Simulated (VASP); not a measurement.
# Run report: LiGeN, geometry relaxation (part 1 of 4)

LiGeN (P4₂/mmc, 6 atoms in the cell), computed with Kohn-Sham DFT of a periodic cell, PBE, VASP PAW PBE potentials, recommended, no spin polarisation (VASP 6.6.1).

The structure was made by swapping elements on the sites of another compound; it need not be a known phase.

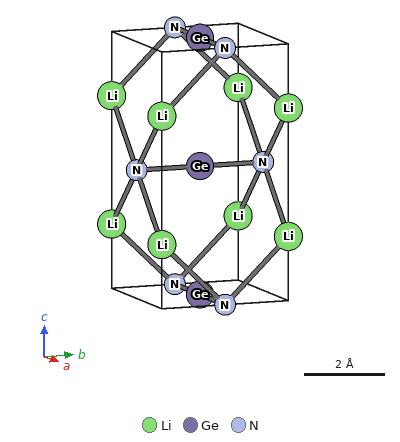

**Figure 1.** The starting structure (ball-and-stick view of the cell of the calculation, seen slightly off an axis). Near neighbours in the crystal (not all of them lie inside the picture): Li has 4 N at 2.36 Å; Ge has 2 N at 1.70 Å; N has 2 Ge at 1.70 Å and 4 Li at 2.36 Å.

Key numbers:

- outcome: converged
- space group (tolerance 0.01 Å): P4₂/mmc (131)
- electrons treated: 44
- free energy: −28.3271 eV
- Fermi energy: 4.416 eV
- gap on the k-point mesh: none (metallic)
- pressure: 0.36 GPa
- final volume: 82.66 Å³
- largest force (length of the vector) at the end: under 0.001 eV/Å
- final cell: a = 3.813 Å, b = 3.813 Å, c = 5.685 Å, α = 90.00°, β = 90.00°, γ = 90.00°
- hardware: 2 threads of Intel Xeon (Sapphire Rapids), 176 GiB of memory available, shared host
- wall time: 67 s (CPU time 2.2 min)
- peak memory: 0.14 GiB

Notes:

The volume changed by more than 5 % on the plane waves of the start, so the result carries a basis error; a second relaxation from the end is advised.

INCAR:
```
PREC     = Normal         # precision mode
ENCUT    = 520            # plane-wave cutoff, eV
EDIFF    = 1E-4           # SCF threshold, eV
ISMEAR   = 0              # smearing method
SIGMA    = 0.15           # smearing width, eV
LREAL    = F              # projectors in reciprocal space
LASPH    = T              # aspherical terms in the spheres
NELM     = 60             # most SCF steps
ALGO     = Fast           # electronic algorithm
ISIF     = 3              # what is computed and relaxed
LWAVE    = F              # write WAVECAR
LCHARG   = F              # write CHGCAR
GGA      = PE             # functional
IBRION   = 2              # ionic algorithm
NSW      = 24             # ionic steps
EDIFFG   = -0.08          # ionic threshold
KPAR     = 2
```

KPOINTS:
```
Automatic mesh
0
Gamma
  4 4 2
```

POSCAR:
```
LiGeN
1.0
    3.4077057200      0.0000000000      0.0000000000
    0.0000000000      3.4077057200      0.0000000000
    0.0000000000      0.0000000000      6.5154441900
Li Ge N
2 2 2
Direct
    0.0000000000      0.0000000000      0.7500000000
    0.0000000000      0.0000000000      0.2500000000
    0.5000000000      0.5000000000      0.0000000000
    0.5000000000      0.5000000000      0.5000000000
    0.5000000000      0.0000000000      0.5000000000
    0.0000000000      0.5000000000      0.0000000000
```

Run as:
```bash
cat potpaw_PBE.64/Li_sv/POTCAR potpaw_PBE.64/Ge_d/POTCAR potpaw_PBE.64/N/POTCAR > POTCAR
mpirun -np 2 vasp_std > vasp.out
```

OSZICAR:
```
N       E                     dE             d eps       ncg     rms          rms(c)
DAV:   1     0.395916037666E+03    0.39592E+03   -0.22704E+04   698   0.387E+03
DAV:   2     0.399750041750E+02   -0.35594E+03   -0.34874E+03   648   0.740E+02
DAV:   3    -0.256133236399E+02   -0.65588E+02   -0.64288E+02   872   0.209E+02
DAV:   4    -0.313405025697E+02   -0.57272E+01   -0.57088E+01   926   0.564E+01
DAV:   5    -0.317906272591E+02   -0.45012E+00   -0.44930E+00  1052   0.134E+01    0.137E+01
RMM:   6    -0.265522224193E+02    0.52384E+01   -0.20591E+01   734   0.220E+01    0.473E+00
RMM:   7    -0.266493860863E+02   -0.97164E-01   -0.23698E+00   832   0.108E+01    0.283E+00
RMM:   8    -0.266262269770E+02    0.23159E-01   -0.37918E-01   877   0.384E+00    0.562E-01
RMM:   9    -0.266338641910E+02   -0.76372E-02   -0.20009E-01   922   0.228E+00    0.247E-01
RMM:  10    -0.266410300058E+02   -0.71658E-02   -0.79236E-02   988   0.154E+00    0.171E-01
RMM:  11    -0.266468024514E+02   -0.57724E-02   -0.63615E-02   831   0.113E+00    0.933E-02
RMM:  12    -0.266507506209E+02   -0.39482E-02   -0.44005E-02   799   0.963E-01    0.750E-02
RMM:  13    -0.266545423214E+02   -0.37917E-02   -0.39994E-02   771   0.832E-01    0.107E-01
RMM:  14    -0.266570485175E+02   -0.25062E-02   -0.28219E-02   738   0.741E-01    0.983E-02
RMM:  15    -0.266596735229E+02   -0.26250E-02   -0.28456E-02   718   0.674E-01    0.104E-01
RMM:  16    -0.266615248032E+02   -0.18513E-02   -0.20133E-02   674   0.611E-01    0.116E-01
RMM:  17    -0.266634667204E+02   -0.19419E-02   -0.21577E-02   682   0.572E-01    0.120E-01
RMM:  18    -0.266647084884E+02   -0.12418E-02   -0.14460E-02   704   0.519E-01    0.108E-01
RMM:  19    -0.266660005943E+02   -0.12921E-02   -0.14108E-02   608   0.479E-01    0.112E-01
RMM:  20    -0.266669799275E+02   -0.97933E-03   -0.10884E-02   591   0.448E-01    0.119E-01
RMM:  21    -0.266679480501E+02   -0.96812E-03   -0.10609E-02   584   0.427E-01    0.128E-01
RMM:  22    -0.266686771879E+02   -0.72914E-03   -0.83978E-03   626   0.402E-01    0.126E-01
RMM:  23    -0.266693984684E+02   -0.72128E-03   -0.79943E-03   578   0.376E-01    0.132E-01
RMM:  24    -0.266699502502E+02   -0.55178E-03   -0.61787E-03   552   0.351E-01    0.139E-01
RMM:  25    -0.266704784913E+02   -0.52824E-03   -0.60026E-03   556   0.339E-01    0.143E-01
RMM:  26    -0.266708862504E+02   -0.40776E-03   -0.47472E-03   577   0.318E-01    0.145E-01
RMM:  27    -0.266712792813E+02   -0.39303E-03   -0.45169E-03   544   0.307E-01    0.148E-01
RMM:  28    -0.266715978771E+02   -0.31860E-03   -0.36821E-03   540   0.292E-01    0.153E-01
RMM:  29    -0.266718925392E+02   -0.29466E-03   -0.34489E-03   543   0.282E-01    0.157E-01
RMM:  30    -0.266721315667E+02   -0.23903E-03   -0.27790E-03   517   0.265E-01    0.162E-01
RMM:  31    -0.266723299877E+02   -0.19842E-03   -0.26030E-03   546   0.254E-01    0.159E-01
RMM:  32    -0.266725000687E+02   -0.17008E-03   -0.21886E-03   530   0.248E-01    0.161E-01
RMM:  33    -0.266726426918E+02   -0.14262E-03   -0.20838E-03   557   0.242E-01    0.158E-01
RMM:  34    -0.266727609172E+02   -0.11823E-03   -0.16988E-03   512   0.230E-01    0.159E-01
RMM:  35    -0.266727794808E+02   -0.18564E-04   -0.16452E-03   670   0.234E-01    0.128E-01
RMM:  36    -0.266728769051E+02   -0.97424E-04   -0.12615E-03   497   0.212E-01    0.124E-01
RMM:  37    -0.266729475890E+02   -0.70684E-04   -0.10533E-03   520   0.203E-01    0.116E-01
RMM:  38    -0.266730196426E+02   -0.72054E-04   -0.95634E-04   522   0.198E-01
   1 F= -.26673020E+02 E0= -.26661194E+02  d E =-.266730E+02
       N       E                     dE             d eps       ncg     rms          rms(c)
DAV:   1    -0.428579289984E+02   -0.16185E+02   -0.38981E+02   748   0.505E+02    0.243E+01
RMM:   2    -0.323965216848E+02    0.10461E+02   -0.37584E+01   785   0.707E+01    0.134E+01
RMM:   3    -0.278915346233E+02    0.45050E+01   -0.20734E+01   779   0.525E+01    0.247E+00
RMM:   4    -0.278697931443E+02    0.21741E-01   -0.32140E+00   840   0.172E+01    0.155E+00
RMM:   5    -0.279024588987E+02   -0.32666E-01   -0.10308E+00   856   0.942E+00    0.478E-01
RMM:   6    -0.279290898790E+02   -0.26631E-01   -0.40140E-01   888   0.616E+00    0.362E-01
RMM:   7    -0.279480362607E+02   -0.18946E-01   -0.20059E-01  1006   0.327E+00    0.260E-01
RMM:   8    -0.279576493050E+02   -0.96130E-02   -0.10398E-01   948   0.200E+00    0.124E-01
RMM:   9    -0.279645418277E+02   -0.68925E-02   -0.81405E-02   912   0.169E+00    0.681E-02
RMM:  10    -0.279719803384E+02   -0.74385E-02   -0.77681E-02   985   0.135E+00    0.959E-02
RMM:  11    -0.279769295413E+02   -0.49492E-02   -0.53929E-02   881   0.119E+00    0.984E-02
RMM:  12    -0.279814746080E+02   -0.45451E-02   -0.48533E-02   828   0.107E+00    0.142E-01
RMM:  13    -0.279850959863E+02   -0.36214E-02   -0.39522E-02   851   0.100E+00    0.144E-01
RMM:  14    -0.279883444425E+02   -0.32485E-02   -0.35325E-02   789   0.915E-01    0.159E-01
RMM:  15    -0.279910760248E+02   -0.27316E-02   -0.29772E-02   788   0.855E-01    0.166E-01
RMM:  16    -0.279935413191E+02   -0.24653E-02   -0.27138E-02   813   0.809E-01    0.170E-01
RMM:  17    -0.279956386732E+02   -0.20974E-02   -0.22881E-02   785   0.746E-01    0.179E-01
RMM:  18    -0.279975282682E+02   -0.18896E-02   -0.20781E-02   758   0.700E-01    0.188E-01
RMM:  19    -0.279991201626E+02   -0.15919E-02   -0.17775E-02   782   0.662E-01    0.196E-01
RMM:  20    -0.280005899326E+02   -0.14698E-02   -0.16245E-02   733   0.621E-01    0.204E-01
RMM:  21    -0.280018296178E+02   -0.12397E-02   -0.13984E-02   743   0.590E-01    0.210E-01
RMM:  22    -0.280029621956E+02   -0.11326E-02   -0.12804E-02   722   0.557E-01    0.219E-01
RMM:  23    -0.280039543348E+02   -0.99214E-03   -0.11225E-02   728   0.534E-01    0.224E-01
RMM:  24    -0.280048455232E+02   -0.89119E-03   -0.10212E-02   703   0.514E-01    0.231E-01
RMM:  25    -0.280056313217E+02   -0.78580E-03   -0.90389E-03   734   0.484E-01    0.237E-01
RMM:  26    -0.280063371687E+02   -0.70585E-03   -0.81969E-03   676   0.465E-01    0.244E-01
RMM:  27    -0.280069583400E+02   -0.62117E-03   -0.72766E-03   708   0.446E-01    0.251E-01
RMM:  28    -0.280075292255E+02   -0.57089E-03   -0.67060E-03   713   0.435E-01    0.256E-01
RMM:  29    -0.280080275592E+02   -0.49833E-03   -0.59129E-03   676   0.410E-01    0.261E-01
RMM:  30    -0.280084704919E+02   -0.44293E-03   -0.53813E-03   734   0.402E-01    0.264E-01
RMM:  31    -0.280088835294E+02   -0.41304E-03   -0.49270E-03   686   0.381E-01    0.267E-01
RMM:  32    -0.280092422266E+02   -0.35870E-03   -0.44093E-03   725   0.370E-01    0.272E-01
RMM:  33    -0.280095703540E+02   -0.32813E-03   -0.41012E-03   708   0.358E-01    0.279E-01
RMM:  34    -0.280098347320E+02   -0.26438E-03   -0.36219E-03   716   0.345E-01    0.289E-01
RMM:  35    -0.280100725281E+02   -0.23780E-03   -0.33769E-03   690   0.337E-01    0.299E-01
RMM:  36    -0.280103251474E+02   -0.25262E-03   -0.29657E-03   715   0.326E-01    0.299E-01
RMM:  37    -0.280105481061E+02   -0.22296E-03   -0.27305E-03   671   0.315E-01    0.300E-01
RMM:  38    -0.280107651082E+02   -0.21700E-03   -0.23780E-03   626   0.308E-01    0.296E-01
RMM:  39    -0.280109729949E+02   -0.20789E-03   -0.23654E-03   692   0.306E-01    0.294E-01
RMM:  40    -0.280111367740E+02   -0.16378E-03   -0.19835E-03   636   0.295E-01    0.293E-01
RMM:  41    -0.280112962180E+02   -0.15944E-03   -0.18962E-03   670   0.285E-01    0.293E-01
RMM:  42    -0.280114433091E+02   -0.14709E-03   -0.16593E-03   649   0.281E-01    0.290E-01
RMM:  43    -0.280117064269E+02   -0.26312E-03   -0.16189E-03   715   0.283E-01    0.266E-01
RMM:  44    -0.280118948653E+02   -0.18844E-03   -0.14134E-03   687   0.275E-01    0.248E-01
RMM:  45    -0.280120175370E+02   -0.12267E-03   -0.13204E-03   685   0.268E-01    0.244E-01
RMM:  46    -0.280122057667E+02   -0.18823E-03   -0.11815E-03   703   0.262E-01    0.221E-01
RMM:  47    -0.280123347940E+02   -0.12903E-03   -0.10896E-03   670   0.259E-01    0.212E-01
RMM:  48    -0.280126184670E+02   -0.28367E-03   -0.11385E-03   789   0.262E-01    0.154E-01
RMM:  49    -0.280127957730E+02   -0.17731E-03   -0.10477E-03   722   0.256E-01    0.111E-01
RMM:  50    -0.280128921755E+02   -0.96403E-04   -0.81558E-04   658   0.248E-01
   2 F= -.28012892E+02 E0= -.28002823E+02  d E =-.133987E+01
       N       E                     dE             d eps       ncg     rms          rms(c)
DAV:   1    -0.282701821969E+02   -0.25739E+00   -0.48854E+00   688   0.374E+01    0.330E+00
RMM:   2    -0.281003579597E+02    0.16982E+00   -0.71598E-01   770   0.102E+01    0.189E+00
RMM:   3    -0.280239178021E+02    0.76440E-01   -0.35644E-01   786   0.611E+00    0.329E-01
RMM:   4    -0.280223935913E+02    0.15242E-02   -0.67441E-02   798   0.302E+00    0.227E-01
RMM:   5    -0.280240141752E+02   -0.16206E-02   -0.25301E-02   937   0.130E+00    0.114E-01
RMM:   6    -0.280246638847E+02   -0.64971E-03   -0.63376E-03   966   0.591E-01    0.101E-01
RMM:   7    -0.280248467254E+02   -0.18284E-03   -0.32628E-03   815   0.485E-01    0.235E-02
RMM:   8    -0.280250396204E+02   -0.19289E-03   -0.21311E-03   704   0.270E-01    0.211E-02
RMM:   9    -0.280251874203E+02   -0.14780E-03   -0.14753E-03   604   0.222E-01    0.114E-02
RMM:  10    -0.280253072444E+02   -0.11982E-03   -0.12196E-03   584   0.204E-01    0.108E-02
RMM:  11    -0.280253976736E+02   -0.90429E-04   -0.98343E-04   599   0.191E-01
   3 F= -.28025398E+02 E0= -.28012974E+02  d E =-.135238E+01
       N       E                     dE             d eps       ncg     rms          rms(c)
DAV:   1    -0.280493615550E+02   -0.24054E-01   -0.43931E-01   650   0.117E+01    0.953E-01
RMM:   2    -0.280342631699E+02    0.15098E-01   -0.53047E-02   782   0.261E+00    0.545E-01
RMM:   3    -0.280277454720E+02    0.65177E-02   -0.29225E-02   742   0.189E+00    0.941E-02
RMM:   4    -0.280274753966E+02    0.27008E-03   -0.47661E-03   734   0.777E-01    0.611E-02
RMM:   5    -0.280275427764E+02   -0.67380E-04   -0.14993E-03   756   0.337E-01    0.340E-02
RMM:   6    -0.280275799328E+02   -0.37156E-04   -0.38883E-04   588   0.172E-01
   4 F= -.28027580E+02 E0= -.28016161E+02  d E =-.135456E+01
       N       E                     dE             d eps       ncg     rms          rms(c)
DAV:   1    -0.280340710258E+02   -0.65282E-02   -0.11373E-01   688   0.558E+00    0.494E-01
RMM:   2    -0.280421519906E+02   -0.80810E-02   -0.30998E-02   745   0.118E+00    0.302E-01
RMM:   3    -0.280435504552E+02   -0.13985E-02   -0.20766E-02   736   0.566E-01    0.143E-01
RMM:   4    -0.280443512306E+02   -0.80078E-03   -0.12304E-02   722   0.291E-01    0.262E-02
RMM:   5    -0.280449284808E+02   -0.57725E-03   -0.57763E-03   467   0.162E-01    0.184E-02
RMM:   6    -0.280453036099E+02   -0.37513E-03   -0.37865E-03   427   0.120E-01    0.342E-03
RMM:   7    -0.280455180229E+02   -0.21441E-03   -0.22358E-03   455   0.123E-01    0.231E-03
RMM:   8    -0.280456680368E+02   -0.15001E-03   -0.15691E-03   386   0.954E-02    0.261E-03
RMM:   9    -0.280457562232E+02   -0.88186E-04   -0.97462E-04   361   0.103E-01
   5 F= -.28045756E+02 E0= -.28029269E+02  d E =-.137274E+01
       N       E                     dE             d eps       ncg     rms          rms(c)
DAV:   1    -0.286349994960E+02   -0.58933E+00   -0.10093E+01   760   0.334E+01    0.422E+00
RMM:   2    -0.282430105861E+02    0.39199E+00   -0.86548E-01   751   0.821E+00    0.203E+00
RMM:   3    -0.281637154855E+02    0.79295E-01   -0.15014E-01   803   0.375E+00    0.103E+00
RMM:   4    -0.281434700564E+02    0.20245E-01   -0.63672E-02   822   0.189E+00    0.214E-01
RMM:   5    -0.281441383424E+02   -0.66829E-03   -0.17847E-02   804   0.146E+00    0.101E-01
RMM:   6    -0.281445742136E+02   -0.43587E-03   -0.61015E-03   896   0.627E-01    0.612E-02
RMM:   7    -0.281448743737E+02   -0.30016E-03   -0.32254E-03   746   0.363E-01    0.219E-02
RMM:   8    -0.281450041560E+02   -0.12978E-03   -0.16404E-03   640   0.286E-01    0.188E-02
RMM:   9    -0.281451370085E+02   -0.13285E-03   -0.15003E-03   592   0.239E-01    0.724E-03
RMM:  10    -0.281452126484E+02   -0.75640E-04   -0.88531E-04   565   0.189E-01
   6 F= -.28145213E+02 E0= -.28128927E+02  d E =-.994564E-01
       N       E                     dE             d eps       ncg     rms          rms(c)
DAV:   1    -0.330012599572E+02   -0.48561E+01   -0.10121E+02   742   0.982E+01    0.134E+01
RMM:   2    -0.292532016931E+02    0.37481E+01   -0.74521E+00   742   0.246E+01    0.670E+00
RMM:   3    -0.284025550697E+02    0.85065E+00   -0.17400E+00   780   0.118E+01    0.279E+00
RMM:   4    -0.283076674601E+02    0.94888E-01   -0.51945E-01   854   0.561E+00    0.966E-01
RMM:   5    -0.283083018264E+02   -0.63437E-03   -0.10803E-01   854   0.359E+00    0.274E-01
RMM:   6    -0.283130129948E+02   -0.47112E-02   -0.54400E-02   939   0.167E+00    0.159E-01
RMM:   7    -0.283147078924E+02   -0.16949E-02   -0.19138E-02   883   0.103E+00    0.506E-02
RMM:   8    -0.283165700093E+02   -0.18621E-02   -0.19924E-02   848   0.795E-01    0.467E-02
RMM:   9    -0.283175192069E+02   -0.94920E-03   -0.10382E-02   786   0.637E-01    0.282E-02
RMM:  10    -0.283186243043E+02   -0.11051E-02   -0.11589E-02   734   0.535E-01    0.266E-02
RMM:  11    -0.283193507084E+02   -0.72640E-03   -0.76397E-03   675   0.470E-01    0.206E-02
RMM:  12    -0.283200646618E+02   -0.71395E-03   -0.75282E-03   657   0.427E-01    0.302E-02
RMM:  13    -0.283205168928E+02   -0.45223E-03   -0.49365E-03   659   0.403E-01    0.317E-02
RMM:  14    -0.283210088885E+02   -0.49200E-03   -0.52791E-03   645   0.378E-01    0.483E-02
RMM:  15    -0.283213186935E+02   -0.30981E-03   -0.35063E-03   615   0.345E-01    0.476E-02
RMM:  16    -0.283216550345E+02   -0.33634E-03   -0.37063E-03   602   0.323E-01    0.607E-02
RMM:  17    -0.283218738377E+02   -0.21880E-03   -0.25287E-03   571   0.303E-01    0.655E-02
RMM:  18    -0.283221125617E+02   -0.23872E-03   -0.27295E-03   580   0.299E-01    0.715E-02
RMM:  19    -0.283222682654E+02   -0.15570E-03   -0.18782E-03   564   0.267E-01    0.755E-02
RMM:  20    -0.283224282997E+02   -0.16003E-03   -0.18836E-03   500   0.250E-01    0.802E-02
RMM:  21    -0.283225438121E+02   -0.11551E-03   -0.14623E-03   524   0.250E-01    0.847E-02
RMM:  22    -0.283226587580E+02   -0.11495E-03   -0.14292E-03   524   0.238E-01    0.884E-02
RMM:  23    -0.283227385247E+02   -0.79767E-04   -0.10518E-03   520   0.227E-01    0.908E-02
RMM:  24    -0.283228239203E+02   -0.85396E-04   -0.10903E-03   519   0.220E-01    0.938E-02
RMM:  25    -0.283228795702E+02   -0.55650E-04   -0.79359E-04   506   0.212E-01
   7 F= -.28322880E+02 E0= -.28304668E+02  d E =-.277123E+00
       N       E                     dE             d eps       ncg     rms          rms(c)
DAV:   1    -0.283850974152E+02   -0.62273E-01   -0.12846E+00   702   0.125E+01    0.146E+00
RMM:   2    -0.283393830262E+02    0.45714E-01   -0.84471E-02   767   0.293E+00    0.737E-01
RMM:   3    -0.283285261376E+02    0.10857E-01   -0.21506E-02   818   0.145E+00    0.315E-01
RMM:   4    -0.283268574663E+02    0.16687E-02   -0.72941E-03   859   0.668E-01    0.671E-02
RMM:   5    -0.283269524500E+02   -0.94984E-04   -0.19252E-03   802   0.496E-01    0.259E-02
RMM:   6    -0.283270556945E+02   -0.10324E-03   -0.11071E-03   716   0.259E-01    0.188E-02
RMM:   7    -0.283271038066E+02   -0.48112E-04   -0.55891E-04   582   0.197E-01
   8 F= -.28327104E+02 E0= -.28308611E+02  d E =-.281348E+00
```
